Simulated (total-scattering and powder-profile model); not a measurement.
# Distances between atoms in EuAs₃: the function G(r)

EuAs₃, monoclinic, space group C2/m (No. 12), a = 9.393 Å, b = 7.640 Å, c = 5.763 Å and β = 112.1° (computed by DFT). The reduced pair distribution function G(r) below was computed from this structure for neutrons, with data up to Q = 27 Å⁻¹.

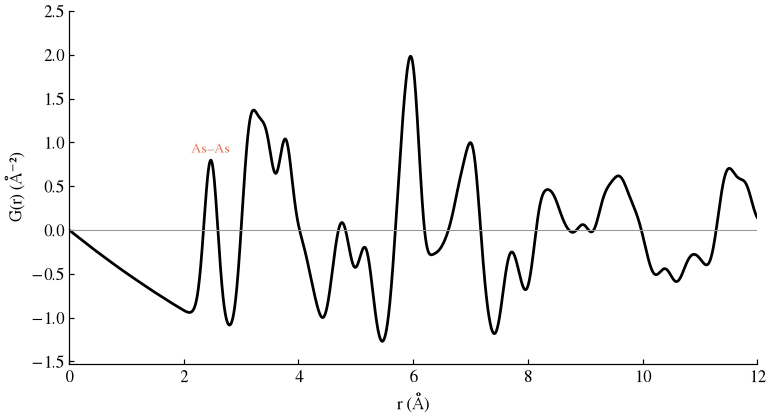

As–As pairs make the first peak, at 2.47 Å. In the structure As has on average 2.3 As neighbours at 2.48 Å. Next come Eu–As pairs at 3.07 to 3.31 Å and As–As pairs at 3.28 Å. The crystal is a sphere 24 Å across. Pairs farther apart than that don't exist, so G(r) dies out towards it.

| pair | distance (Å) | neighbours per first atom |
| --- | --- | --- |
| As–As | 2.48 | 2.3 |
| Eu–As | 3.07 to 3.31 | 7 |
| As–As | 3.28 | 0.3 |
| Eu–As | 3.44 to 3.51 | 3 |
| As–As | 3.47 | 1.3 |
| As–As | 3.72 to 3.82 | 5.3 |
| Eu–Eu | 3.91 | 1 |
